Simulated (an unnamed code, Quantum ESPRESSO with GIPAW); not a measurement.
**MgO2: relaxing the structure ahead of an NMR calculation**

Shieldings are sensitive to bond lengths. How much do they change when the atoms and cell of MgO2 are relaxed?

Method: DFT, PBEsol, plane-wave PAW, default files, scalar-relativistic, relaxation, in the unnamed code.

## (1) Starting point

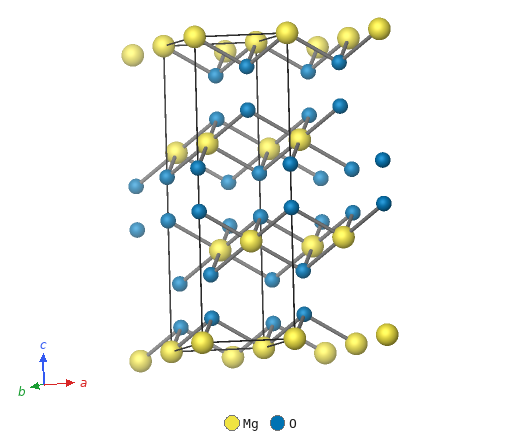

Start, viewed from a free direction; magnesium yellow, oxygen blue. 2×2×1 cells are drawn. This picture shows the conventional cell, with its axes. Bonds to atoms that aren't drawn are left out. Some periodic images of atoms are drawn too.

The unnamed code does the relaxation; the shieldings come from Quantum ESPRESSO with GIPAW.

## (2) A first single point

A self-consistent run at fixed geometry supplies the density and the potential.

input.yaml

```yaml
crystal:
  lattice:
    - [1.604761016, 0.9265092046, 3.4939788749]
    - [-1.604761016, 0.9265092046, 3.4939788749]
    - [0.0, -1.8530184092, 3.4939788749]
  atoms:
    - { symbol: Mg, position: [0.0, 0.0, 0.0] }
    - { symbol: O, position: [0.571214, 0.571214, 0.571214] }
    - { symbol: O, position: [0.428786, 0.428786, 0.428786] }
kpoints:
  mp_grid: { grid: [6, 6, 6] }
scf:
  occupations: { method: fermi_dirac, width: 0.02 }
hamiltonian:
  xc: pbesol
output:
  forces: true
  stress: true
  efg: { quadrupole_moments_barn: { Mg: 0.1994, O: -0.02558 } }
```

Run with:

```bash
$ dft run input.yaml --threads 4 --pin off --max-ram 8192MiB --backend cpu --events-out ev --progress --plain --runs-dir out
```

Numbers of over 12 decimals in the logs are rounded to 6 here.

The program printed:

```text
Engine: dft, aarch64-unknown-linux-gnu
Pseudopotentials: kind: paw
Pseudopotential: Mg, paw, valence charge 10, recommended cutoff 420 eV (normal), Mg.paw
Pseudopotential: O, paw, valence charge 6, recommended cutoff 420 eV (normal), O.paw
Functional definition: PBEsol
  exchange = pbesol_x
  correlation = pbesol_c
Crystal: 3 atoms, lattice volume = 31.170 Å³
Basis set: ecut = 420 eV, 617 PW (Γ), exchange–correlation on 54×54×54 points (8 copies of the dense FFT grid, shifted against one another)
Bands: 15, of which v1, the nominal top of the filled ones, is band 11 counted from 1 (10 counted from 0)
Symmetry: 12 space group operations
Space group: R-3m (ITA 166), of the structure as read, at distance tolerance 3.1e-5 Å
k-points: 32 of 216
Non-local potential: Mg, projectors of the file, l = 0: 3, l = 1: 2, l = 2: 1
Non-local potential: O, projectors of the file, l = 0: 2, l = 1: 2, l = 2: 1
PAW form: soft (Blöchl's): semilocal exchange-correlation on the pseudo side does not see the compensation charge
PAW frozen core: Mg, regenerated for the run's functional, and the local potential with it (the file was generated under x = pbe(κ = 0.804, μ = 0.219515), c = pbe(β = 0.066725))
PAW frozen core: O, regenerated for the run's functional, and the local potential with it (the file was generated under x = pbe(κ = 0.804, μ = 0.219515), c = pbe(β = 0.066725))
PAW one-centre angular grid: Mg, 110 points (default); XC on 64 Gauss nodes
PAW one-centre angular grid: O, 110 points (default); XC on 64 Gauss nodes
Initial density: superposition of atomic densities (neutral atoms: chi_scale 0, normalization atom), corrected by the library's trained network
Initial wavefunctions: pseudopotential atomic-orbital guess
Functional: x = pbesol(κ = 0.804, μ = 0.123457), c = pbesol(β = 0.046)
SCF iter   1: F=—  HF=-3033.656283 eV  |F-HF|=—  |Δ(HF+E_count)|=         —  Δρ=1.34e-2  dr2=4.96e-2  ethr=1.77e-3  ⟨swp⟩=6.1  Hψ=2491  notcnv=0
preconditioner: auto → none  [insulator: Δε(μ)=2.226 eV  Ē_g=16.095 eV  σ=0.020 eV  W_gap=1.00  n_scr=14 (ndim 8)  ℏωp=24.9 eV  f_vac=0.038  D(μ)=0.00/eV (n_scr^D=0)  ε∞_Penn≈3.4]
SCF iter   2: F=—  HF=-3033.643242 eV  |F-HF|=—  |Δ(HF+E_count)|=   1.30e-2  Δρ=5.17e-3  dr2=4.51e-3  ethr=2.25e-4  ⟨swp⟩=2.0  Hψ=1049  notcnv=0
SCF iter   3: F=—  HF=-3033.641875 eV  |F-HF|=—  |Δ(HF+E_count)|=   1.37e-3  Δρ=1.34e-3  dr2=1.67e-4  ethr=2.05e-5  ⟨swp⟩=2.0  Hψ=790  notcnv=0
SCF iter   4: F=—  HF=-3033.641992 eV  |F-HF|=—  |Δ(HF+E_count)|=   1.17e-4  Δρ=2.00e-4  dr2=3.46e-6  ethr=7.57e-7  ⟨swp⟩=2.1  Hψ=824  notcnv=0
SCF iter   5: F=—  HF=-3033.642019 eV  |F-HF|=—  |Δ(HF+E_count)|=   2.71e-5  Δρ=1.71e-5  dr2=3.31e-8  ethr=1.57e-8  ⟨swp⟩=2.0  Hψ=692  notcnv=0
SCF iter   6: F=-3033.642019 eV  HF=-3033.642019 eV  |F-HF|=6.73e-10  |Δ(HF+E_count)|=   3.85e-9  Δρ=2.86e-6  dr2=1.41e-9  ethr=1.50e-10  ⟨swp⟩=2.9  Hψ=1786  notcnv=0
SCF 1 converged in 6 iterations: F = -3033.642019 eV  dr2 = 1.41e-9
[...]
SCF converged after 6 iterations
Free energy (F): -3033.642019 eV
Harris-Foulkes:  -3033.642019 eV  (|F-HF|=6.73e-10)
Internal energy: -3033.642019 eV  (E = F + TS)
E sigma→0 (E₀):  -3033.642019 eV
Fermi energy:    7.437227 eV
--- Per-component energies (eV) ---
  E_band       = -354.675634
  E_kinetic    = 424.725513
  E_local      = -2141.982094  (includes V_loc(G=0)·N_el)
  E_nonlocal   = 192.695764
  E_hartree    = 745.202642
  E_xc         = -174.330717
  E_vxc        = -224.094112  (∫ρ·V_xc dr)
  E_paw        = -584.745730  (= ΣΔE_a)
  E_vpaw       = -96.429781  (= ΣTr[D̂ρ^β])
  E_aug_tail   = 0.004883  (compensation charges beyond the density's cutoff)
  E_ewald      = -1495.341718
  E_core_change = 0.129438  (= ΣΔE_core)
  E_smearing   = -0.000000  (= −TS)
  E_closure    = 0.000000  (closes the sum)
  Σ components = -3033.642019   (vs F -3033.642019, Δ=0.00e0)
--- Forces (eV/Å), atoms counted from 1 ---
  atom   1  Mg    -0.00000000    -0.00000000     0.00000000
  atom   2  O      0.00000000    -0.00000000    -0.30434707
  atom   3  O      0.00000000     0.00000000     0.30434707
  max |Σ_I F_I| component: 5.55e-17 eV/Å
--- Stress (GPa, compression-positive) ---
       -3.741708       0.000000       0.000000
        0.000000      -3.741708       0.000000
        0.000000       0.000000      -7.002439
  P = ⅓ Tr σ = -4.8286 GPa (-48.286 kbar)
--- PAW observables at the nuclei: V_zz in 10²¹ V/m², potentials from the cell's mean, atoms counted from 1 ---
  atom   1  Mg V_zz =    +0.943618   η = 0.0000   by run symmetry: allowed   C_q = +4.5496 MHz
            electrostatic potential = -1101.565561 V   contact ρ = none
  atom   2  O  V_zz =   +28.759572   η = 0.0000   by run symmetry: allowed   C_q = -17.7884 MHz
            electrostatic potential = -619.513562 V   contact ρ = none
  atom   3  O  V_zz =   +28.759572   η = 0.0000   by run symmetry: allowed   C_q = -17.7884 MHz
            electrostatic potential = -619.513562 V   contact ρ = none
```

Wall time 0.9 s (4 threads of Arm Neoverse N1, shared host); peak memory 0.29 GiB; 2.4 s of CPU time.

In the SCF lines HF is the Harris–Foulkes energy and dr2 the Hartree energy of the density residual, in eV; the loop may stop once dr2 is under the threshold and the program's other checks hold. Hψ counts applications of the Hamiltonian.

| Quantity | Value |
| --- | --- |
| free energy | -3033.6420 eV |
| Fermi energy | 7.437 eV |
| gap by band count | 2.233 eV |
| electrons | 22 |
| symmetry operations | 12 |
| pressure | -4.829 GPa |

The largest force, 0.30 eV/Å, shows that the atoms would still move at this level, mesh and basis. At -4.8 GPa the cell is away from the equilibrium volume of this level: left free, it would shrink.

## (3) Relaxing the atoms

Cell and atoms are relaxed together, until forces and stress fall under their thresholds.

input.yaml, the sections that differ from step 2:

```yaml
kpoints:
  mp_grid: { grid: [10, 10, 10] }
scf:
  occupations: { method: fixed }
relax:
  f_tol: 0.015
  max_steps: 80
  cell: {}
output:
  forces: true
  write_density: true
  write_potential: true
  elf: true
  volumetric_format: npy
# crystal, hamiltonian: as in step 2
```

The program printed:

```text
[...]
Crystal: 3 atoms, lattice volume = 31.170 Å³
Basis set: ecut = 420 eV, 617 PW (Γ), exchange–correlation on 54×54×54 points (8 copies of the dense FFT grid, shifted against one another)
Bands: 15, of which v1, the nominal top of the filled ones, is band 11 counted from 1 (10 counted from 0)
[... 1 set-up line as in the run before ...]
[...]
k-points: 116 of 1000
[...]
SCF iter   1: F=—  HF=-3033.657071 eV  |F-HF|=—  |Δ(HF+E_count)|=         —  Δρ=1.35e-2  dr2=4.98e-2  ethr=1.77e-3  ⟨swp⟩=4.2  Hψ=8238  notcnv=0  defer=181
[...]
SCF iter   6: F=-3033.642159 eV  HF=-3033.642159 eV  |F-HF|=1.32e-9  |Δ(HF+E_count)|=   1.74e-8  Δρ=4.25e-6  dr2=3.54e-9  ethr=2.43e-10  ⟨swp⟩=6.0  Hψ=10647  notcnv=0
SCF 1 converged in 6 iterations: F = -3033.642159 eV  dr2 = 3.54e-9
[...]
relax step   1: F+E_penalty+E_count = -3033.64215919 eV  Δ(F+E_penalty+E_count) = +0.000e0 eV  max|allowed force component| = 3.040e-1 eV/Å  Δτ_max = 0.0000 Å  P = -4.831 GPa  Ω = 31.170 Å³  (6 SCF iters, dr2 threshold 1.00e-7 eV, accepted)
[... from here on, the SCF cycles and remarks between the steps are left out ...]
relax step   2: F+E_penalty+E_count = -3033.65720515 eV  Δ(F+E_penalty+E_count) = -1.505e-2 eV  max|allowed force component| = 1.629e-1 eV/Å  Δτ_max = 0.0002 Å  P = -2.502 GPa  Ω = 30.662 Å³  energy of the carried Pulay correction = +2.721e-3 eV  (5 SCF iters, dr2 threshold 3.00e-7 eV, accepted)
relax step   3: F+E_penalty+E_count = -3033.66538780 eV  Δ(F+E_penalty+E_count) = -8.183e-3 eV  max|allowed force component| = 1.266e-2 eV/Å  Δτ_max = 0.0043 Å  P = +0.169 GPa  Ω = 30.052 Å³  energy of the carried Pulay correction = +6.049e-3 eV  (5 SCF iters, dr2 threshold 3.00e-7 eV, accepted)
relax step   4: F+E_penalty+E_count = -3033.66517505 eV  Δ(F+E_penalty+E_count) = +2.128e-4 eV  max|allowed force component| = 2.041e-3 eV/Å  Δτ_max = 0.0003 Å  P = +0.010 GPa  Ω = 30.101 Å³  energy of the carried Pulay correction = +5.779e-3 eV  (4 SCF iters, dr2 threshold 2.26e-7 eV, accepted)
relax step   5: F+E_penalty+E_count = -3033.66517530 eV  Δ(F+E_penalty+E_count) = -2.533e-7 eV  max|allowed force component| = 4.827e-4 eV/Å  Δτ_max = 0.0001 Å  P = -0.002 GPa  Ω = 30.101 Å³  energy of the carried Pulay correction = +5.778e-3 eV  (3 SCF iters, dr2 threshold 1.08e-8 eV, accepted)
relax step   6: F+E_penalty+E_count = -3033.66027039 eV  Δ(F+E_penalty+E_count) = +4.905e-3 eV  max|allowed force component| = 8.846e-4 eV/Å  Δτ_max = 0.0000 Å  P = -0.297 GPa  Ω = 30.101 Å³  stress off target by 4.87e-1 GPa  SCF on the basis re-selected at this cell (its energy is not comparable with the rows above)  (6 SCF iters)
relax step   7: F+E_penalty+E_count = -3033.66061384 eV  Δ(F+E_penalty+E_count) = -3.435e-4 eV  max|allowed force component| = 4.159e-4 eV/Å  Δτ_max = 0.0005 Å  P = -0.007 GPa  Ω = 30.043 Å³  energy of the carried Pulay correction = +2.768e-4 eV  (3 SCF iters, dr2 threshold 3.00e-7 eV, accepted)
relax step   8: F+E_penalty+E_count = -3033.66034317 eV  Δ(F+E_penalty+E_count) = +2.707e-4 eV  max|allowed force component| = 9.748e-5 eV/Å  Δτ_max = 0.0000 Å  P = -0.015 GPa  Ω = 30.043 Å³  stress off target by 1.84e-2 GPa  SCF on the basis re-selected at this cell (its energy is not comparable with the rows above)  (4 SCF iters)
[...]
SCF converged after 4 iterations
Free energy (F): -3033.660343 eV
[...]
Internal energy: -3033.660343 eV  (E = F + TS)
E sigma→0 (E₀):  -3033.660343 eV
Fermi energy:    6.800491 eV
[...]
--- Forces (eV/Å), atoms counted from 1 ---
  atom   1  Mg    -0.00000000     0.00000000    -0.00000000
  atom   2  O      0.00000000     0.00000000     0.00009748
  atom   3  O     -0.00000000    -0.00000000    -0.00009748
  max |Σ_I F_I| component: 4.63e-18 eV/Å
--- Stress (GPa, compression-positive) ---
       -0.013337       0.000000      -0.000000
        0.000000      -0.013337      -0.000000
       -0.000000       0.000000      -0.018414
  P = ⅓ Tr σ = -0.0150 GPa (-0.150 kbar)
--- Band table (eV; the first three rows and the last of 116) ---
  k-point 0: bands = [... 7 lower, 3.2835, 3.2835, 5.9498, 5.9498, 11.3989, 11.8599, 19.0520, 20.7741]
  k-point 1: bands = [... 7 lower, 2.9914, 3.2473, 5.8728, 5.9041, 11.6138, 12.0366, 19.0726, 20.6486]
  k-point 2: bands = [... 7 lower, 2.2887, 3.1530, 5.7187, 5.7862, 11.6543, 12.9155, 19.0117, 19.3784]
  k-point 115: bands = [... 7 lower, 2.7473, 2.7473, 6.8005, 6.8005, 9.2769, 11.6667, 16.4228, 21.0980]
--- Relaxed structure (6 steps of the walk, 6 accepted, 2 SCFs on fresh bases) ---
  F+E_penalty+E_count = -3033.66034317 eV   max|allowed force component| = 9.748e-5 eV/Å   (the final SCF, on the basis selected at the relaxed cell)
  cell:  # Å, volume = 30.0435 Å³
    - [1.583820, 0.914419, 3.457384]
    - [-1.583820, 0.914419, 3.457384]
    - [0, -1.828838, 3.457384]
  atoms:
    - { symbol: Mg, position: [0, 0, 0] }
    - { symbol: O, position: [0.570857, 0.570857, 0.570857] }
    - { symbol: O, position: [0.429143, 0.429143, 0.429143] }
```

The job ended after 10 s (4 threads; peak memory 0.35 GiB; 35 s of CPU time).

The steps of the relaxation:

| step | energy less that of the first step (eV) | largest force component (eV/Å) | pressure (GPa) | volume (Å³) |
| --- | --- | --- | --- | --- |
| 1 | 0.0000 | 0.3040 | -4.83 | 31.17 |
| 2 | -0.0150 | 0.1629 | -2.50 | 30.66 |
| 3 | -0.0232 | 0.0127 | 0.17 | 30.05 |
| 4 | -0.0230 | 0.0020 | 0.01 | 30.10 |
| 5 | -0.0230 | 0.0005 | 0.00 | 30.10 |
| 6* | -0.0181 | 0.0009 | -0.30 | 30.10 |
| 7 | -0.0185 | 0.0004 | -0.01 | 30.04 |
| 8* | -0.0182 | 0.0001 | -0.02 | 30.04 |

Relaxation steps marked * repeat the geometry before them on a plane-wave basis chosen anew for their cell, so energy and pressure can jump there.

The run keeps the 12 symmetry operations that it works with, so distortions that break them were not tested.

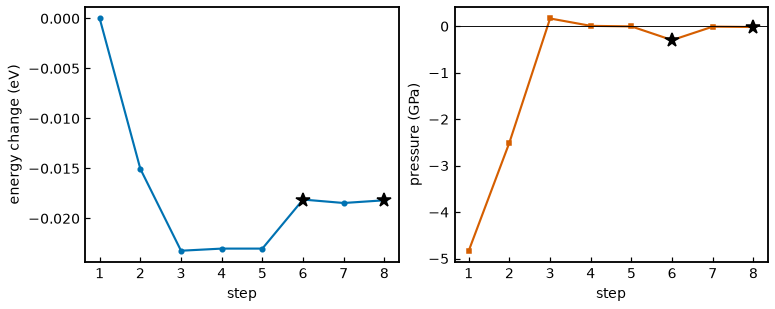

Energy and pressure along the relaxation. Stars mark steps on a basis chosen anew.

| conventional cell, symmetrised | before | after | change |
| --- | --- | --- | --- |
| a (Å) | 3.210 | 3.168 | -1.3 % |
| b (Å) | 3.210 | 3.168 | -1.3 % |
| c (Å) | 10.482 | 10.372 | -1.0 % |
| volume (Å³/atom) | 10.39 | 10.01 | -3.6 % |

Final coordinates:

```xyz
3
Lattice="1.5838 0.9144 3.4574 -1.5838 0.9144 3.4574 0.0000 -1.8288 3.4574" Properties=species:S:1:pos:R:3 pbc="T T T"
Mg    0.0000    0.0000    0.0000
O     0.0000    0.0000    5.9210
O     0.0000    0.0000    4.4511
```

The relaxation ends with a largest force component of 9.7e-5 eV/Å and a pressure of -0.02 GPa.

## (4) Shieldings on the relaxed structure

The current that a uniform magnetic field induces gives the shielding at each nucleus.

pw.x and gipaw.x (a patched development version of Quantum ESPRESSO), PBEsol, 65 Ry, mesh 10×10×10.

nmr.in

```
&inputgipaw
  job = 'nmr'
  prefix = 'x'
  tmp_dir = './tmp/'
  restart_mode = 'from_scratch'
  verbosity = 'low'
  q_gipaw = 0.01
  spline_ps = .true.
  conv_threshold = 1.0d-11
  use_nmr_macroscopic_shape = .false.
  pawproj(1) = .true.
  pawproj(2) = .true.
/
```

Run with:

```bash
$ mpirun -np 4 gipaw.x -in nmr.in > nmr.out
```

The program printed:

```text
[a note of our patched build left out]

     Parallelizing q-star over 1 images

     IMPORTANT: XC functional enforced from input :
     Exchange-correlation= PBESOL
                           (   1   4  10   8   0   0   0)
     Any further DFT definition will be discarded
     Please, verify this is what you really want

     Check: negative core charge=   -0.000019
     scalapack distributed-memory algorithm (size of sub-group:  2*  2 procs)
[...]
WARNING: some symmetry operations do not permute x, y and z, so the susceptibility and the shape term are
     wrong: all shieldings move alike (in wurtzite BN nosym gave 13 and 6 ppm more at 3 and 6 points an axis).
     Run pw.x with nosym, and raise the mesh until the susceptibility stays

     alpha_pv=    146.1430 eV

     spline_ps is .false., expect some extrapolation errors

     q-space interpolation up to    78.00 Rydberg

     GIPAW job: nmr
     NMR macroscopic correction: no
[...]
Computing the magnetic susceptibility     isolve=0    ethr=  0.1000E-10
     Starting from scratch
[...]
Atom  2  O   pos: ( -0.000000 -0.000000  1.513827)  para_oo sigma:          -0.32
[...]
Atom  3  O   pos: (  0.000000 -0.000000  1.138025)  para_oo sigma:          -0.32
[...]
Paramagnetic US L_R Q_R contribution in ppm:

     Atom  1  Mg  pos: (  0.000000  0.000000  0.000000)  para_lq sigma:        -364.18
[...]
Atom  2  O   pos: ( -0.000000 -0.000000  1.513827)  para_lq sigma:        -220.72
[...]
Atom  3  O   pos: (  0.000000 -0.000000  1.138025)  para_lq sigma:        -220.72
[...]
Total NMR chemical shifts in ppm: ---------------------------------------
     (adopting the Simpson convention for anisotropy and asymmetry)-----------

     Atom  1  Mg  pos: (  0.000000  0.000000  0.000000)  Total sigma:         546.67
[...]
Mg      1    anisotropy:    -60.15    eta:    0.0000
[...]
Atom  2  O   pos: ( -0.000000 -0.000000  1.513827)  Total sigma:          62.55
[...]
O       2    anisotropy:    282.72    eta:    0.0000
[...]
Atom  3  O   pos: (  0.000000 -0.000000  1.138025)  Total sigma:          62.55
[...]
```

Before and after:

| site | atom no. | mean bond before (Å) | after (Å) | σ_iso before (ppm) | after (ppm) |
| --- | --- | --- | --- | --- | --- |
| Mg | 1 | 2.106 | 2.081 | 550.1 | 546.7 |
| O | 2 | 1.953 | 1.929 | 38.5 | 62.6 |

## (5) Outcome

| Quantity | Value |
| --- | --- |
| σ_iso of Mg | 546.7 ppm |
| σ_iso of O | 62.6 ppm |

The largest change of shielding is +24.0 ppm, on O. The largest move of an atom is 0.004 Å in the cell's frame. In PBE checks against another PAW code, field gradients made this way came out 2 to 6 % larger on O (three silicas and corundum) and 10 % smaller on Al (corundum alone). This build of gipaw.x prints that it is not audited and that its numbers are no references by themselves. The session's other runs are not shown; 1 of its 20 runs failed.

[Banner, clock, file and message-heading lines were taken out of the pw.x and gipaw.x logs.]

[Logs are printed without paths, hosts, clocks, repeated set-up lines and the standing remarks that a program may print on its own settings, such as how far it seeks lower states.]

[Hosts, paths, dates, database ids (printed as entryN), source tags and the programs' standing remarks are cut or masked in the printed files.]

[This study's Quantum ESPRESSO runs used a patched development version (8.0dev).]
